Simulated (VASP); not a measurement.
# AgCl (Chlorargyrite): electronic free energy of the static lattice less the lowest against volume, fitted and tested on a withheld row

The database entry behind the starting cell differs from later determinations by our own check (an axis about 1.4 % short against later determinations), so it need not match the best structure at ambient conditions.

System: AgCl (Chlorargyrite), 1 Ag and 1 Cl in the cell, space group Fm-3m. From the study “AgCl (Chlorargyrite): structure and properties in VASP”.

Method: SCAN; plane waves and PAW (Ag, Cl) (VASP 6.6.1). Settings shared by all rows: PAW datasets (Ag, Cl), PAW release PBE 64, 7×7×7 k-mesh, ENCUT 400 eV, ISMEAR 0, SIGMA 0.05 eV. Semilocal functionals usually underestimate gaps. Spin-orbit coupling is left out; it would split some degenerate bands. No search among competing phases was made, and a listed structure need not be the one stable at ambient conditions. All values are for a static lattice at zero temperature.

Each row is one run; the cell is scaled evenly and the fractional positions agree within 0.0002.

Results; the value marked ? is withheld:

```csv
volume (Å³/atom),electronic free energy of the static lattice less the lowest (meV/atom)
19.716,17.81
20.136,8.32
20.555,?
20.975,0.00
21.394,0.32
21.814,3.25
22.233,8.50
```

Fit the rows given and predict the electronic free energy of the static lattice less the lowest at volume = 20.555 Å³/atom.

**Law.** Energy against volume follows the Birch–Murnaghan form, which is a polynomial in the Eulerian strain: third order, a cubic in t = (V/20.975)^(−2/3) − 1. In symbols, E = c0 + c1 t + c2 t² + c3 t³, with electronic free energy of the static lattice less the lowest in meV/atom.

**Fit.** Least squares on 6 rows gives c0 = -0.020469, c1 = 78.4052, c2 = 8048.05 and c3 = 3157.82.

```csv
volume (Å³/atom),t,computed,fit,computed − fit
19.716,0.042131,17.81,17.804,0.006
20.136,0.027588,8.32,8.334,-0.014
20.975,0,0.00,-0.020,0.020
21.394,-0.0131,0.32,0.326,-0.006
21.814,-0.025808,3.25,3.262,-0.012
22.233,-0.038087,8.50,8.493,0.007
```

The slope vanishes at t = -0.004885, so the minimum lies at V = 20.975 × (1 + t)^(−3/2) = 21.13 Å³/atom. There B = V d²E/dV² = (4/9)(1 + t)² (d²E/dt²) / V = 53.4 GPa.

**Prediction.** At volume = 20.555 Å³/atom, t = 0.013576, so the law predicts 2.535 meV/atom. The computed value is 2.54 meV/atom, within one unit of its last digit of the prediction. The row lies between fitted rows, so this is an interpolation. The miss is of the size of the rounding of the printed values.

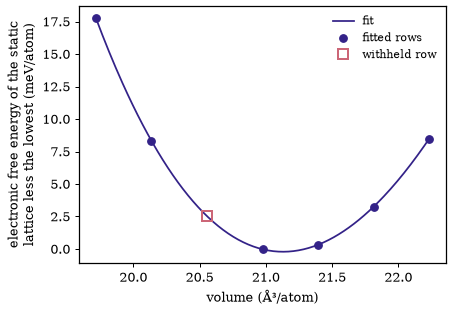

The rows, the fitted law and the withheld row.

Measured cost of this study's runs, whether or not they are used above (VASP, SCF, SCAN, AgCl, 2 atoms, k-mesh 7×7×7, cutoff 400 eV): 5 runs, 14 to 17 s each, on 2 MPI ranks of Intel Xeon 6975P-C (Granite Rapids), shared host.

[Lines on the potential files, build, host, timing and source positions are cut from VASP's logs without a mark.]

[Logs are printed without paths, hosts, clocks, repeated set-up lines and the standing remarks that a program may print on its own settings, such as how far it seeks lower states.]

[Hosts, paths, dates, database ids (printed as entryN), source tags and the programs' standing remarks are cut or masked in the printed files.]

[A measured line is paired with the nearest computed mode of its activity, which favours agreement.]

[In band tables of VASP the shares of atoms and orbitals are scaled to a sum of 1 inside the atoms' spheres.]
